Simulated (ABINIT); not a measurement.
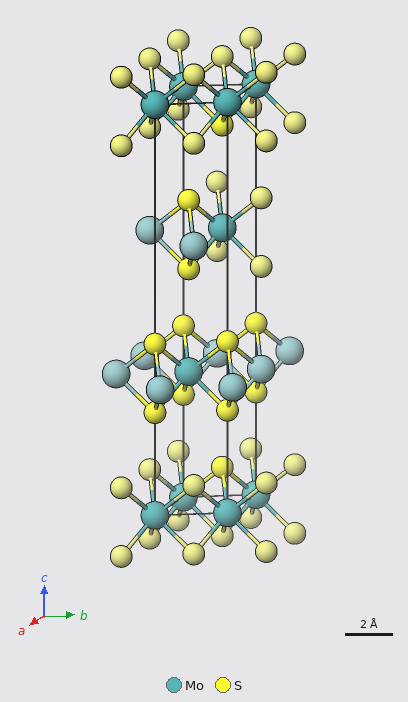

Figure 1. The structure as given in the input (ball-and-stick view of the cell 3 times as large as that of the calculation, set on its symmetry axes, seen slightly off an axis; neighbours outside the cell are drawn fainter). An atom can appear more than once, as a periodic image. Near neighbours in the periodic cell (some may lie outside the picture): Mo has 6 S at 2.39 Å; S has 3 Mo at 2.39 Å.

**Rpa calculation, with input and output: MoS2 (part 1 of 3)**

The run: rpa calculation of MoS2 (R3m, 3 atoms in the cell). Method and program: Kohn-Sham DFT of a periodic cell, LDA, PseudoDojo NC SR LDA v0.4.1 standard, RPA, no spin polarisation (ABINIT 10.8.3).

The structure derives from an entry of the Crystallography Open Database.

### Input file
```
# Datasets
ndtset 3

# Pseudopotentials
pp_dirpath "./"
pseudos "Mo.upf, S.upf"

# Structure
acell 3*1.0
rprim
     2.9857672769     1.7238335410    11.6218156664
    -2.9857672769     1.7238335410    11.6218156664
     0.0000000000    -3.4476670820    11.6218156664
ntypat 2
znucl 42 16
natom 3
typat 1 2 2
xred
            0.0            0.0            0.0
   0.4170000000   0.4170000000   0.4170000000
            1/4            1/4            1/4

# Plane-wave basis
ecut 35.0

# k points
kptopt 1
ngkpt 3 3 3
nshiftk 1
shiftk 0.0 0.0 0.0
istwfk *1

# Exchange and correlation
ixc 7

# Bands and occupations
occopt 1

# SCF cycle
nstep 80
diemac 6.0

# Output
iomode 3
prteig 0
prtebands 0

# Dataset 1: ground state
nband1 13
tolvrs1 1.0e-12
prtden1 1
prtwf1 0

# Dataset 2: empty bands at fixed density
iscf2 -2
getden2 1
nband2 176
nbdbuf2 16
tolwfr2 1.0e-12
nstep2 120
prtden2 0

# Dataset 3: screening
optdriver3 3
getwfk3 2
nband3 160
ecuteps3 8.0
ecutwfn3 21.0
inclvkb3 2
gwcalctyp3 1
gwrpacorr3 1
nfreqim3 8
```

Hardware: 1 thread of Arm Neoverse V1, 112 GiB of memory available, shared host.

Run as:
```bash
abinit run.abi > log 2>&1
```

### What the program printed
```
.Version 10.8.3 of ABINIT
 DATASET    1 : space group R3 m (#160); Bravais hR (rhombohedral)
================================================================================
 Values of the parameters that define the memory need for DATASET  1.
     intxc =       0    ionmov =       0      iscf =       7    lmnmax =       6
     lnmax =       6     mgfft =      72  mpssoang =       3    mqgrid =    3001
     natom =       3  nloc_mem =       1    nspden =       1   nspinor =       1
    nsppol =       1      nsym =       6    n1xccc =    2501    ntypat =       2
    occopt =       1   xclevel =       1
       mpw =        3564          nfft =      373248          nkpt =           6
================================================================================
================================================================================

 DATASET    2 : space group R3 m (#160); Bravais hR (rhombohedral)
================================================================================
 Values of the parameters that define the memory need for DATASET  2.
     intxc =       0    ionmov =       0      iscf =      -2    lmnmax =       6
     lnmax =       6     mgfft =      72  mpssoang =       3    mqgrid =    3001
     natom =       3  nloc_mem =       1    nspden =       1   nspinor =       1
    nsppol =       1      nsym =       6    n1xccc =    2501    ntypat =       2
    occopt =       1   xclevel =       1
       mpw =        3564          nfft =      373248          nkpt =           6
================================================================================
================================================================================

 DATASET    3 : space group R3 m (#160); Bravais hR (rhombohedral)
================================================================================
 Values of the parameters that define the memory need for DATASET  3.
     intxc =       0    ionmov =       0      iscf =       7    lmnmax =       6
     lnmax =       6     mgfft =      54  mpssoang =       3    mqgrid =    3001
     natom =       3  nloc_mem =       1    nspden =       1   nspinor =       1
    nsppol =       1      nsym =       6    n1xccc =    2501    ntypat =       2
    occopt =       1   xclevel =       1
       mpw =        1667          nfft =      157464          nkpt =           6
================================================================================
================================================================================

--------------------------------------------------------------------------------
------------- Echo of variables that govern the present computation ------------
--------------------------------------------------------------------------------
 -outvars: echo values of preprocessed input variables --------
            acell      1.0000000000E+00  1.0000000000E+00  1.0000000000E+00 Bohr
              amu      9.59400000E+01  3.20660000E+01
           diemac      6.00000000E+00
             ecut1     3.50000000E+01 Hartree
             ecut2     3.50000000E+01 Hartree
             ecut3     2.10000000E+01 Hartree
          ecuteps1     0.00000000E+00 Hartree
          ecuteps2     0.00000000E+00 Hartree
          ecuteps3     8.00000000E+00 Hartree
          ecutwfn1     0.00000000E+00 Hartree
          ecutwfn2     0.00000000E+00 Hartree
          ecutwfn3     2.10000000E+01 Hartree
           getden1          0
           getden2          1
           getden3          0
           getwfk1          0
           getwfk2          0
           getwfk3          2
        gwcalctyp1          0
        gwcalctyp2          0
        gwcalctyp3          1
        gwrpacorr1          0
        gwrpacorr2          0
        gwrpacorr3          1
             iscf1          7
             iscf2         -2
             iscf3          7
              ixc           7
           jdtset        1    2    3
         kptrlatt        3    0    0      0    3    0      0    0    3
          kptrlen      1.79146037E+01
            natom           3
            nband1         13
            nband2        176
            nband3        160
           nbdbuf1          0
           nbdbuf2         16
           nbdbuf3          0
           ndtset           3
          nfreqim1         -1
          nfreqim2         -1
          nfreqim3          8
            ngfft1         72      72      72
            ngfft2         72      72      72
            ngfft3         54      54      54
             nkpt           6
           npweps1          0
           npweps2          0
           npweps3        399
            nstep1         80
            nstep2        120
            nstep3         80
             nsym           6
           ntypat           2
        optdriver1          0
        optdriver2          0
        optdriver3          3
           prtden1          1
           prtden2          0
           prtden3          1
        prtebands           0
           prteig           0
            prtwf1          0
            prtwf2          1
            prtwf3          1
            rprim      2.9857672769E+00  1.7238335410E+00  1.1621815666E+01
                      -2.9857672769E+00  1.7238335410E+00  1.1621815666E+01
                       0.0000000000E+00 -3.4476670820E+00  1.1621815666E+01
          spgroup         160
           tolvrs1     1.00000000E-12
           tolvrs2     0.00000000E+00
           tolvrs3     0.00000000E+00
           tolwfr1     0.00000000E+00
           tolwfr2     1.00000000E-12
           tolwfr3     0.00000000E+00
            typat      1  2  2
           xangst      0.0000000000E+00  0.0000000000E+00  0.0000000000E+00
                       1.3179010557E-16 -3.7742251628E-17  7.6936499947E+00
                       2.8957146560E-17  1.6224909907E-17  4.6124999969E+00
            xcart      0.0000000000E+00  0.0000000000E+00  0.0000000000E+00
                       2.4904720564E-16 -7.1322518952E-17  1.4538891399E+01
                       5.4721076387E-17  3.0660636141E-17  8.7163617498E+00
             xred      0.0000000000E+00  0.0000000000E+00  0.0000000000E+00
                       4.1700000000E-01  4.1700000000E-01  4.1700000000E-01
                       2.5000000000E-01  2.5000000000E-01  2.5000000000E-01
            znucl       42.00000   16.00000

================================================================================

 chkinp: Checking input parameters for consistency, jdtset=   1.

 chkinp: Checking input parameters for consistency, jdtset=   2.

 chkinp: Checking input parameters for consistency, jdtset=   3.

================================================================================
== DATASET  1 ==================================================================

--- !DatasetInfo
iteration_state: {dtset: 1, }
dimensions: {natom: 3, nkpt: 6, mband: 13, nsppol: 1, nspinor: 1, nspden: 1, mpw: 3564, }
cutoff_energies: {ecut:  35.0, pawecutdg:  -1.0, }
electrons: {nelect:   2.60000000E+01, charge:   0.00000000E+00, occopt:   1.00000000E+00, tsmear:   1.00000000E-02, }
meta: {optdriver: 0, ionmov: 0, optcell: 0, iscf: 7, paral_kgb: 0, }
...

 Exchange-correlation functional for the present dataset will be:
  LDA: Perdew-Wang 92 LSD fit to Ceperley-Alder data - ixc=7
  J.P.Perdew and Y.Wang, PRB 45, 13244 (1992)

 Real(R)+Recip(G) space primitive vectors, cartesian coordinates (Bohr,Bohr^-1):
 R(1)=  2.9857673  1.7238335 11.6218157  G(1)=  0.1674611  0.0966837  0.0286817
 R(2)= -2.9857673  1.7238335 11.6218157  G(2)= -0.1674611  0.0966837  0.0286817
 R(3)=  0.0000000 -3.4476671 11.6218157  G(3)=  0.0000000 -0.1933675  0.0286817
 Unit cell volume ucvol=  3.5890253E+02 bohr^3
 Angles (23,13,12)=  2.85174998E+01  2.85174998E+01  2.85174998E+01 degrees

 getcut: wavevector=  0.0000  0.0000  0.0000  ngfft=  72  72  72
         ecut(hartree)=     35.000   => boxcut(ratio)=   2.23090

 getcut : COMMENT -
  Note that boxcut > 2.2 ; recall that boxcut=Gcut(box)/Gcut(sphere) = 2
  is sufficient for exact treatment of convolution.
  Such a large boxcut is a waste : you could raise ecut
  e.g. ecut=   43.547902 Hartrees makes boxcut=2

--- Pseudopotential description ------------------------------------------------
- pspini: atom type   1  psp file is ./Mo.upf
  42.00000  14.00000  180309                  znucl, zion, pspdat
12 -1012 2 -1 1602                            pspcod,pspxc,lmax,lloc,mmax
     nproj     2     2     2

- pspini: atom type   2  psp file is ./S.upf
  16.00000   6.00000  180309                  znucl, zion, pspdat
12 -1012 2 -1 1132                            pspcod,pspxc,lmax,lloc,mmax
     nproj     2     2     2

   8.62314590E+02                                ecore*ucvol(ha*bohr**3)
--------------------------------------------------------------------------------

================================================================================

--- !BeginCycle
iteration_state: {dtset: 1, }
solver: {iscf: 7, nstep: 80, nline: 4, wfoptalg: 0, }
tolerances: {tolvrs: 1.00E-12, }
...

     iter   Etot(hartree)      deltaE(h)  residm     vres2
 ETOT  1  -92.222561860965    -9.222E+01 5.583E-02 8.629E+03
 ETOT  2  -90.449561418712     1.773E+00 7.866E-03 1.135E+05
 ETOT  3  -92.569718205051    -2.120E+00 7.689E-03 9.261E+02
 ETOT  4  -92.593435296026    -2.372E-02 2.910E-03 1.144E+02
 ETOT  5  -92.595294344139    -1.859E-03 5.517E-05 6.914E+00
 ETOT  6  -92.595414019694    -1.197E-04 4.580E-05 7.336E-01
 ETOT  7  -92.595433889198    -1.987E-05 2.146E-06 1.465E-02
 ETOT  8  -92.595435856140    -1.967E-06 2.310E-06 9.402E-03
 ETOT  9  -92.595436424378    -5.682E-07 1.832E-07 6.654E-04
 ETOT 10  -92.595436568969    -1.446E-07 2.101E-07 4.599E-05
 ETOT 11  -92.595436609709    -4.074E-08 1.674E-08 6.969E-05
 ETOT 12  -92.595436622813    -1.310E-08 1.950E-08 8.580E-07
 ETOT 13  -92.595436626456    -3.643E-09 1.591E-09 1.086E-05
 ETOT 14  -92.595436627733    -1.277E-09 1.821E-09 1.224E-07
 ETOT 15  -92.595436628084    -3.508E-10 1.576E-10 8.297E-07
 ETOT 16  -92.595436628201    -1.173E-10 1.764E-10 9.239E-09
 ETOT 17  -92.595436628238    -3.661E-11 1.602E-11 1.610E-08
 ETOT 18  -92.595436628251    -1.303E-11 1.777E-11 5.999E-11
 ETOT 19  -92.595436628250     9.379E-13 1.624E-12 2.038E-09
 ETOT 20  -92.595436628257    -7.745E-12 1.819E-12 2.136E-10
 ETOT 21  -92.595436628256     1.322E-12 1.660E-13 3.618E-10
 ETOT 22  -92.595436628255     9.379E-13 1.866E-13 8.090E-11
 ETOT 23  -92.595436628255    -3.411E-13 1.712E-14 1.306E-10
 ETOT 24  -92.595436628255     3.126E-13 1.928E-14 6.202E-11
 ETOT 25  -92.595436628255    -9.948E-14 1.790E-15 7.047E-11
 ETOT 26  -92.595436628256    -9.948E-13 1.954E-15 3.034E-11
 ETOT 27  -92.595436628257    -8.527E-13 2.112E-16 5.636E-13

 At SCF step   27       vres2   =  5.64E-13 < tolvrs=  1.00E-12 =>converged.

 Cartesian components of stress tensor (hartree/bohr^3)
  sigma(1 1)=  1.11749983E-04  sigma(3 2)=  0.00000000E+00
  sigma(2 2)=  1.11749984E-04  sigma(3 1)=  0.00000000E+00
  sigma(3 3)=  5.95895337E-05  sigma(2 1)=  0.00000000E+00

--- !ResultsGS
iteration_state: {dtset: 1, }
comment   : Summary of ground state results
lattice_vectors:
- [  2.9857673,   1.7238335,  11.6218157, ]
- [ -2.9857673,   1.7238335,  11.6218157, ]
- [  0.0000000,  -3.4476671,  11.6218157, ]
lattice_lengths: [  12.12242,   12.12242,   12.12242, ]
lattice_angles: [ 28.517,  28.517,  28.517, ] # degrees, (23, 13, 12)
lattice_volume:   3.5890253E+02
convergence: {deltae: -8.527E-13, res2:  5.636E-13, residm:  2.112E-16, diffor: null, }
etotal    :  -9.25954366E+01
entropy   :   0.00000000E+00
fermie    :   3.05983379E-01
cartesian_stress_tensor: # hartree/bohr^3
- [  1.11749983E-04,   0.00000000E+00,   0.00000000E+00, ]
- [  0.00000000E+00,   1.11749984E-04,   0.00000000E+00, ]
- [  0.00000000E+00,   0.00000000E+00,   5.95895337E-05, ]
pressure_GPa:  -2.7763E+00
xred      :
- [  0.0000E+00,   0.0000E+00,   0.0000E+00, Mo]
- [  4.1700E-01,   4.1700E-01,   4.1700E-01,  S]
- [  2.5000E-01,   2.5000E-01,   2.5000E-01,  S]
cartesian_forces: # hartree/bohr
- [  5.82726356E-19,   1.16569278E-18,   1.55785339E-03, ]
- [ -1.77377296E-19,   3.49680087E-19,  -4.42147686E-03, ]
- [ -4.05349060E-19,  -1.51537287E-18,   2.86362346E-03, ]
force_length_stats: {min:   1.55785339E-03, max:   4.42147686E-03, mean:   2.94765124E-03, }
...

 Integrated electronic density in atomic spheres:
 ------------------------------------------------
 Atom  Sphere_radius  Integrated_density
    1        2.00000         10.54843182
    2        2.00000          3.93193321
    3        2.00000          3.94063861
================================================================================

 ----iterations are completed or convergence reached----

 Mean square residual over all n,k,spin=   70.327E-19; max=  21.119E-17
 reduced coordinates (array xred) for    3 atoms
       0.000000000000      0.000000000000      0.000000000000
       0.417000000000      0.417000000000      0.417000000000
       0.250000000000      0.250000000000      0.250000000000
 rms dE/dt=  3.6859E-02; max dE/dt=  5.1386E-02; dE/dt below (all hartree)
    1      -0.018105085611     -0.018105085611     -0.018105085611
    2       0.051385588361      0.051385588361      0.051385588361
    3      -0.033280504623     -0.033280504623     -0.033280504623

 cartesian coordinates (angstrom) at end:
    1      0.00000000000000     0.00000000000000     0.00000000000000
    2      0.00000000000000    -0.00000000000000     7.69364999474844
    3      0.00000000000000     0.00000000000000     4.61249999685158

 cartesian forces (hartree/bohr) at end:
    1      0.00000000000000     0.00000000000000     0.00155785339456
    2     -0.00000000000000     0.00000000000000    -0.00442147685527
    3     -0.00000000000000    -0.00000000000000     0.00286362346071
 frms,max,avg= 1.8311109E-03 4.4214769E-03   0.000E+00  0.000E+00  5.374E-11 h/b

 cartesian forces (eV/Angstrom) at end:
    1      0.00000000000000     0.00000000000000     0.08010804242772
    2     -0.00000000000000     0.00000000000000    -0.22736148135079
    3     -0.00000000000000    -0.00000000000000     0.14725343892307
 frms,max,avg= 9.4159508E-02 2.2736148E-01   0.000E+00  0.000E+00  2.764E-09 e/A
 length scales=  1.000000000000  1.000000000000  1.000000000000 bohr
              =  0.529177210544  0.529177210544  0.529177210544 angstroms
 Fermi (or HOMO) energy (hartree) =   0.30598   Average Vxc (hartree)=  -0.41464
 Eigenvalues (hartree) for nkpt=   6  k points:
 kpt#   1, nband= 13, wtk=  0.03704, kpt=  0.0000  0.0000  0.0000 (reduced coord)
  -1.94344   -0.99870   -0.98661   -0.98661   -0.24480   -0.18110    0.05131    0.18435
   0.18435    0.22465    0.22465    0.26370    0.26597
 prteigrs : prtvol=0 or 1, do not print more k-points.
```

Cost: the ABINIT run behind this (3 atoms in its input) took 15 min (wall time) on one thread of Arm Neoverse V1. The machine was shared with other jobs.
